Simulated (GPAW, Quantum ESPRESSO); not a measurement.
# Near-edge structure at the In K edge of CaIn (Pm-3m), part 2 of 4

Aim: the In K edge of CaIn (Pm-3m) by two routes, a Lanczos recursion (XSpectra) and a sum over empty bands (GPAW), to see which features are robust.

Quantum ESPRESSO 7.5 and GPAW 26.7.0; core-hole supercells, plane-wave PAW LDA.

So far. Step 2 (Ground state of the crystal (Quantum ESPRESSO)): On this mesh the highest filled and lowest empty levels lie 0.46 eV apart, but the smearing tails reach them, so the set-up went on as for a metal, with the excited electron kept in a neutral cell. Step 3 (Spectrum without a core hole, In atom 1 (Quantum …): Main maxima below 30 eV (height): 9.7 eV (1.09) and 28.7 eV (1.18). A K edge sees empty p states on the absorber.

## Step 6: Supercell with XCH, In atom 1 (Quantum ESPRESSO)

Level of this step: plane-wave PAW DFT, LDA, scalar-relativistic, self-consistent field (Quantum ESPRESSO).

The holes are 5.4 Å apart. The excited electron is kept in the cell, where it fills the lowest empty states and screens the hole.

Input file scf.in:

```
&control
   calculation='scf', prefix='x', pseudo_dir='../pp', outdir='tmp', tprnfor=.true.
/
&system
   ibrav=0, nat=4, ntyp=3, nbnd=29
   ecutwfc=45, ecutrho=310
   occupations='smearing', smearing='mv', degauss=0.015
/
&electrons
   conv_thr=4.0e-08, electron_maxstep=120
   mixing_beta=0.5
/
ATOMIC_SPECIES
In0 1.0 In.lda-dn-kjpaw-1sch.UPF
In 1.0 In.lda-dn-kjpaw.UPF
Ca 1.0 Ca.lda-spn-kjpaw.UPF
CELL_PARAMETERS angstrom
  3.84336532 0.00000000 3.84336532
  0.00000000 3.84336532 3.84336532
  -3.84336532 -3.84336532 0.00000000
ATOMIC_POSITIONS crystal
In0  0.25000000 0.25000000 0.75000000
In   0.75000000 0.75000000 0.25000000
Ca   0.00000000 0.00000000 0.00000000
Ca   0.50000000 0.50000000 0.50000000
K_POINTS automatic
6 6 6 0 0 0
```

Command:

```
$ OMP_NUM_THREADS=1 mpirun --oversubscribe --bind-to none -np 4 pw.x -nk 4 -in scf.in > scf.out
```

Numbers of over 12 decimals in the logs are rounded to 6 here.

Output:

```text
     [... banner and references ...]
[banner, memory and clock lines left out]
using ibrav=0 with symmetry is DISCOURAGED, use correct ibrav instead

     G-vector sticks info

     bravais-lattice index     =            0
     lattice parameter (alat)  =      10.2713  a.u.
     unit-cell volume          =     766.2343 (a.u.)^3
     number of atoms/cell      =            4
     number of atomic types    =            3
     number of electrons       =        47.00
     number of Kohn-Sham states=           29
     kinetic-energy cutoff     =      45.0000  Ry
     charge density cutoff     =     310.0000  Ry
     scf convergence threshold =      4.0E-08
     mixing beta               =       0.5000
     number of iterations used =            8  plain     mixing
     Exchange-correlation= SLA  PZ   NOGX NOGC
                           (   1   1   0   0   0   0   0)

     celldm(1)=  10.271303  celldm(2)=   0.000000  celldm(3)=   0.000000
     celldm(4)=   0.000000  celldm(5)=   0.000000  celldm(6)=   0.000000

     crystal axes: (cart. coord. in units of alat)
               a(1) = (   0.707107   0.000000   0.707107 )
               a(2) = (   0.000000   0.707107   0.707107 )
               a(3) = (  -0.707107  -0.707107   0.000000 )

     reciprocal axes: (cart. coord. in units 2 pi/alat)
               b(1) = (  0.707107 -0.707107  0.707107 )
               b(2) = ( -0.707107  0.707107  0.707107 )
               b(3) = ( -0.707107 -0.707107  0.707107 )

     PseudoPot. #1 for In:     Pseudo is Projector augmented-wave + core cor, Zval = 14.0

     PseudoPot. #2 for In:     Pseudo is Projector augmented-wave + core cor, Zval = 13.0

[...]
k = 0.1179 0.5893-0.1179 (  3914 PWs)   bands (ev):

[...]
k = 0.0000 0.4714-0.0000 (  3944 PWs)   bands (ev):

[...]
k = 0.7071 0.0000-0.7071 (  3892 PWs)   bands (ev):

[...]
k =-0.2357-0.0000 0.4714 (  3915 PWs)   bands (ev):

[...]
k =-0.3536-0.1179 0.5893 (  3916 PWs)   bands (ev):

[...]
10.1872  10.2591  10.4219  10.4268  11.8263

          k = 0.2357-0.7071-0.0000 (  3922 PWs)   bands (ev):

[...]
-12.4776 -12.4724 -12.4696 -12.4531 -12.4523  -5.6654  -5.6611  -5.6588
    -5.6265  -5.6215   1.7988   3.3327   5.2552   6.1035   7.4977   9.1335
     9.8032  10.2613  10.2823  10.9368  11.8324

     the Fermi energy is     8.6972 ev

!    total energy              =   -1052.44935921 Ry
     total all-electron energy =    -24161.721820 Ry
     estimated scf accuracy    <       0.00000002 Ry
     smearing contrib. (-TS)   =       0.00006199 Ry
     internal energy E=F+TS    =   -1052.44942120 Ry

     The total energy is F=E-TS. E is the sum of the following terms:
     one-electron contribution =    -150.94811289 Ry
     hartree contribution      =     103.78000007 Ry
     xc contribution           =    -117.30994115 Ry
     ewald contribution        =    -280.26978654 Ry
     one-center paw contrib.   =    -607.70158068 Ry

     convergence has been achieved in   7 iterations

     Forces acting on atoms (cartesian axes, Ry/au):

     atom    1 type  1   force =     0.00000000   -0.00000000   -0.00000000
     atom    2 type  2   force =    -0.00000000   -0.00000000    0.00000000
     atom    3 type  3   force =    -0.00000000   -0.00000000    0.00000000
     atom    4 type  3   force =     0.00000000    0.00000000   -0.00000000

     Total force =     0.000000     Total SCF correction =     0.000000

     XML data file, charge density, pseudopotentials, collected wavefunctions
```

It took 13 s on 4 MPI ranks of Arm Neoverse V2, shared host; peak memory 0.15 GiB; 53 s of CPU time.

Energy with the hole: -328736.972 eV, cores included.

## Step 7: Spectrum with XCH, In atom 1 (Quantum ESPRESSO)

The Lanczos recursion gives the spectrum without computing empty bands; each polarisation needs a run of its own on the full k mesh. xe0 is set between filled and empty states, and states below it are cut, here at the Fermi level, which holds the excited electron. The file of filecore holds the core orbital, taken from the hole-free data set.

Input file xspectra.in:

```
&input_xspectra
   calculation='xanes_dipole', edge='K'
   prefix='x', outdir='tmp', xiabs=1, xe0=8.6972
   xonly_plot=.false., x_save_file='xanes.sav'
   xniter=3000, xcheck_conv=20, xerror=0.005
   xcoordcrys=.false., xepsilon(1)=1, xepsilon(2)=0, xepsilon(3)=0
/
&plot
   xnepoint=501, xemin=-10, xemax=70, terminator=.true., cut_occ_states=.true.
   xgamma=0.4
/
&pseudos
   filecore='../In.wfc'
/
&cut_occ
   cut_desmooth=0.1, cut_stepl=0.05, cut_stepu=0.05, cut_ierror=1e-5
/
5 5 5 0 0 0
```

Command:

```
$ OMP_NUM_THREADS=1 mpirun --oversubscribe --bind-to none -np 4 xspectra.x -nk 4 -in xspectra.in > xspectra.out
```

Output:

```text
     [... banner and references ...]
Reading input_file

     calculation: xanes_dipole

     xepsilon  [cartesian coordinates]:   1.000000   0.000000   0.000000

     xonly_plot: FALSE
        => complete calculation: Lanczos + spectrum plot

     filecore (core-wavefunction file): ../In.wfc

     main plot parameters:
        cut_occ_states: TRUE
        gamma_mode:  constant
        -> using xgamma [eV]:  0.40
        xemin [eV]: -10.00
        xemax [eV]:  70.00
        xnepoint:  501
        xe0 [eV]:   8.697200 (energy zero read in input file)

     WARNING: variable ef_r is obsolete

                      Reading SCF save directory: x.save

     tmp/x.save/

     Exchange-correlation= PZ
                           (   1   1   0   0   0   0   0)

     G-vector sticks info

                           Getting the Fermi energy

     From SCF save directory:
        ehomo [eV]:    8.8883 (highest occupied level)
        elumo [eV]:    9.1075 (lowest occupied level)
        ef    [eV]:    8.8883

     -> ef (in eV) will be written in x_save_file

                           Energy zero of the spectrum

     -> ef will NOT be used as energy zero of the spectrum
       (because xe0 read in input file)

     G-vector sticks info

     bravais-lattice index     =            0
     lattice parameter (alat)  =      10.2713  a.u.
     unit-cell volume          =     766.2343 (a.u.)^3
     number of atoms/cell      =            4
     number of atomic types    =            3
     number of electrons       =        47.00
     number of Kohn-Sham states=           29
     kinetic-energy cutoff     =      45.0000  Ry
     charge density cutoff     =     310.0000  Ry
     Exchange-correlation= PZ
                           (   1   1   0   0   0   0   0)

     celldm(1)=  10.271303  celldm(2)=   0.000000  celldm(3)=   0.000000
     celldm(4)=   0.000000  celldm(5)=   0.000000  celldm(6)=   0.000000

     crystal axes: (cart. coord. in units of alat)
               a(1) = (   0.707107   0.000000   0.707107 )
               a(2) = (   0.000000   0.707107   0.707107 )
               a(3) = (  -0.707107  -0.707107   0.000000 )

     reciprocal axes: (cart. coord. in units 2 pi/alat)
               b(1) = (  0.707107 -0.707107  0.707107 )
               b(2) = ( -0.707107  0.707107  0.707107 )
               b(3) = ( -0.707107 -0.707107  0.707107 )

     PseudoPot. #1 for In:     Pseudo is Projector augmented-wave + core cor, Zval = 14.0

     PseudoPot. #2 for In:     Pseudo is Projector augmented-wave + core cor, Zval = 13.0

     PseudoPot. #3 for Ca:     Pseudo is Projector augmented-wave + core cor, Zval = 10.0

     atomic species   valence    mass     pseudopotential
     In0              14.00     1.00000     In( 1.00)
     In               13.00     1.00000     In( 1.00)
     Ca               10.00     1.00000     Ca( 1.00)

     48 Sym. Ops., with inversion, found

   Cartesian axes

     site n.     atom                  positions (alat units)
         1        In0    tau(   1) = (  -0.3535534  -0.3535534   0.3535534  )
         2        In     tau(   2) = (   0.3535534   0.3535534   1.0606602  )
         3        Ca     tau(   3) = (   0.0000000   0.0000000   0.0000000  )
         4        Ca     tau(   4) = (   0.0000000   0.0000000   0.7071068  )

     number of k points=   125  Marzari-Vanderbilt smearing, width (Ry)=  0.0150

     Number of k-points >= 100: set verbosity='high' to print them.

     Dense  grid:    70721 G-vectors     FFT dimensions: (  60,  60,  60)

     Smooth grid:    30923 G-vectors     FFT dimensions: (  48,  48,  48)

     The potential is recalculated from file :
     tmp/x.save/charge-density

     Starting wfcs are   34 atomic wfcs
     Checking if some PAW data can be deallocated...

               Reading core wavefunction file for the absorbing atom

     ../In.wfc successfully read

                              Attributing the PAW radii
                     for the absorbing atom [units: Bohr radius]

        PAW proj 1: r_paw(l= 0)= 3.00  (1.5*r_cut)
        PAW proj 2: r_paw(l= 0)= 3.00  (1.5*r_cut)
        PAW proj 3: r_paw(l= 1)= 3.75  (1.5*r_cut)
        PAW proj 4: r_paw(l= 1)= 3.75  (1.5*r_cut)
        PAW proj 5: r_paw(l= 2)= 2.55  (1.5*r_cut)
        PAW proj 6: r_paw(l= 2)= 2.55  (1.5*r_cut)

        NB: The calculation will not necessary use all these r_paw values.
            - For a edge in the electric-dipole approximation,
              only the r_paw(l=1) values are used.
            - For a K edge in the electric-quadrupole approximation,
              only the r_paw(l=2) values are used.

            - For a L2 or L3 edge in the electric-quadrupole approximation,

              all projectors (s, p and d) are used.

                          Starting XANES calculation
                     in the electric dipole approximation

     Method of calculation based on the Lanczos recursion algorithm
        - STEP 1: Construction of a kpoint-dependent Lanczos basis,
          in which the Hamiltonian is tridiagonal (each 'iter'
          corresponds to the calculation of one more Lanczos vector)
        - STEP 2: Calculation of the cross-section as a continued fraction
          averaged over the k-points.

     ... Begin STEP 1 ...

        Radial transition matrix element(s) used in the calculation of the
        initial vector of the Lanczos basis (|tilde{phi}_abs> normalized)
        | For PAW proj. (l=1) #1: radial matrix element =   0.001086855
        | For PAW proj. (l=1) #2: radial matrix element =   0.001539372

NB: the    32 k-point are not all listed below because npool=  4
        |-------------------------------------------------------------
        ! k-point #     1:  ( 0.0000,  0.0000,  0.0000),  0.0160,   1
        |-------------------------------------------------------------
 okvan= T
        |   Norm of the initial Lanczos vector: 0.18409606E-02
        |   Estimated error at iter     20:   1.01150361
        |   Estimated error at iter     40:   0.56082273
        |   Estimated error at iter     60:   0.55838406
        |   Estimated error at iter     80:   0.11818446
        |   Estimated error at iter    100:   0.12432129
[...]
!   => CONVERGED at iter    140 with error=  0.00000344
        |-------------------------------------------------------------
        ! k-point #     2:  (-0.1414, -0.1414,  0.1414),  0.0160,   1
        |-------------------------------------------------------------
 okvan= T
        |   Norm of the initial Lanczos vector: 0.18409616E-02
[...]
!   => CONVERGED at iter    480 with error=  0.00265149
        |-------------------------------------------------------------
     [... 29 further k-points ...]
        ! k-point #    32:  (-0.1414, -0.1414,  0.4243),  0.0160,   1
        |-------------------------------------------------------------
 okvan= T
        |   Norm of the initial Lanczos vector: 0.18409619E-02
[...]
|   Estimated error at iter    520:   0.00830853
        |   Estimated error at iter    540:   0.00705364
        |   Estimated error at iter    560:   0.01077368
        !   => CONVERGED at iter    580 with error=  0.00430033

     Results of STEP 1 successfully written in x_save_file
     x_save_file name:
     ->  xanes.sav
     x_save_file version:  2

     ... End STEP 1 ...

     ... Begin STEP 2 ...

     The spectrum is calculated using the following parameters:
        xe0 [eV]:    8.6972
        the occupied states are elimintate from the spectrum
        xemin [eV]: -10.00
        xemax [eV]:  70.00
        xnepoint:  501
        constant broadening parameter [eV]:    0.400
        Core level energy [eV]: -0.2794E+05
         (from electron binding energy of neutral atoms in X-ray data booklet)

     Cross-section successfully written in xanes.dat

     ... End STEP 2 ...

                                END JOB XSpectra
```

Wall time 43 s (4 MPI ranks); peak memory 0.12 GiB; 2.8 min of CPU time.

The In K spectrum, In atom 1, excited-electron core hole (neutral cell) (energy from the energy zero of the input (xe0, at the border of filled and empty states); intensity scaled to a mean of 1 over the first 20 eV; folded afterwards to Lorentzian half width 3.96 eV; the points at xe0, where the cut of filled states can leave a spike, are interpolated):

```tsv
E (eV)	intensity
-2.0	0.45
-0.5	0.61
1.0	0.77
2.5	0.89
4.0	0.99
5.5	1.08
7.0	1.11
8.5	1.10
10.0	1.07
11.5	1.04
13.0	1.02
14.5	1.01
16.0	1.01
17.5	1.00
19.0	0.98
20.5	0.97
22.0	0.96
23.5	0.97
25.0	0.98
26.5	0.98
28.0	0.97
29.5	0.95
31.0	0.91
```

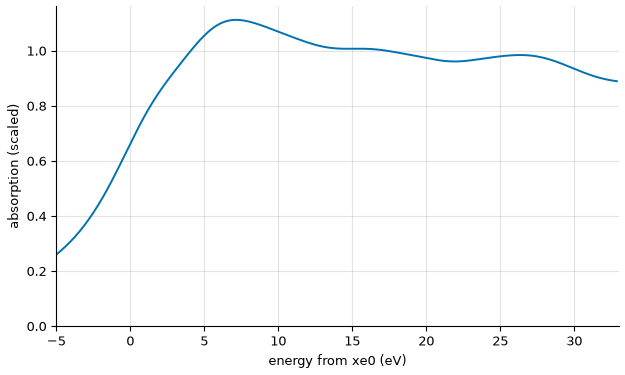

The In K edge, In atom 1, excited-electron core hole (neutral cell): main maxima at 7.1 and 26.3 eV.

Main maxima below 30 eV (height): 7.1 eV (1.11) and 26.3 eV (0.98). 

## Step 8: Ground state of the crystal (GPAW)

The second program starts from its own ground state, on the same cell and functional.

Input file scf.py:

```python
import numpy as np
from ase import Atoms
from ase.parallel import parprint, paropen
from gpaw import GPAW, PW, FermiDirac, Mixer, MixerDif, setup_paths
from gpaw.test import gen
setup_paths.insert(0, '.')
gen('In', name='nch1s', xcname='LDA', corehole=(1, 0, 0), write_xml=True)
from gpaw.mpi import world
world.barrier()

atoms = Atoms('InCa',
    cell=[[3.84336532, 0, 0],
     [0, 3.84336532, 0],
     [0, 0, 3.84336532]],
    scaled_positions=[[0.5, 0.5, 0.5],
     [0, 0, 0]],
    pbc=True)
atoms.calc = calc = GPAW(legacy_gpaw=True, mode=PW(500, force_complex_dtype=True), xc='LDA', setups={0: 'nch1s'},
    kpts={'size': (7, 7, 7), 'gamma': True}, occupations=FermiDirac(0.05),
    charge=0, mixer=Mixer(0.1, 5, 50), maxiter=150,
    convergence={'density': 0.0001, 'eigenstates': 1e-6}, txt='scf.txt')
energy = atoms.get_potential_energy() + calc.get_reference_energy()
ef = calc.get_fermi_level()
out = dict(energy=energy, fermi=ef, forces=atoms.get_forces().tolist())
parprint(f'all-electron energy {energy:.4f} eV, Fermi level {ef:.4f} eV')
ev = np.array([[calc.get_eigenvalues(k, s) for k in range(len(calc.get_ibz_k_points()))] for s in range(calc.get_number_of_spins())])
out['homo'], out['lumo'], out['counts'] = ev[ev < ef].max(), ev[ev > ef].min(), sorted(set((ev < ef).sum((0, 2)).tolist()))
out['filled'] = (ev[:, 0] < ef).sum(1).tolist()
import json
with paropen('out.json', 'w') as f:
    json.dump(out, f)
```

Command:

```
$ OMP_NUM_THREADS=1 mpirun -n 4 gpaw python scf.py
```

Output:

```text
Input parameters:
  convergence: {density: 0.0001,
                eigenstates: 1e-06}
  kpts: {gamma: True,
         size: (7, 7, 7)}
  maxiter: 150
  mixer: {backend: pulay,
          beta: 0.1,
          method: separate,
          nmaxold: 5,
          weight: 50}
  mode: {ecut: 500.0,
         force_complex_dtype: True,
         name: pw}
  occupations: {fixmagmom: False,
                name: fermi-dirac,
[...]
*s    :     0.688594
5p(1) :    -0.099218     1.008179
*p    :     0.900782
4d(10):    -0.688051     0.308169
*d    :     0.311949
--------------------------------

Diagonalizing with gridspacing h=0.050

state   all-electron     PAW
-------------------------------
5s:      -0.311406    -0.312130
5p:      -0.099218    -0.099945
4d:      -0.688051    -0.689005
*f:                    0.063553
-------------------------------
all-electron energy -178307.5718 eV, Fermi level 5.3672 eV
[key lines of the parts left out:]
Converged after 12 iterations.
Dipole moment: (0.000000, 0.000000, 0.000000) |e|*Ang
Free energy:     -6.874482
Fermi level: 5.36724
```

The mesh shows no gap, so the system is treated as a metal and the core electron is put at the Fermi level (neutral cell).

[end of part 2 of 4]

[Banner, clock and machine lines of the logs are left out without a mark of their own.]

[Logs are printed without paths, hosts, clocks, repeated set-up lines and the standing remarks that a program may print on its own settings, such as how far it seeks lower states.]

[Hosts, paths, dates, database ids (printed as entryN), source tags and the programs' standing remarks are cut or masked in the printed files.]

[Lists of maxima count a maximum above −3 eV only where it reaches 4 % of the highest in the window and stands out from its surroundings by 2 % of it (1.5 % where it reaches 55 %); shoulders and weaker maxima are passed over, and of the rest the first, up to two pre-edge ones and the few strongest are named.]
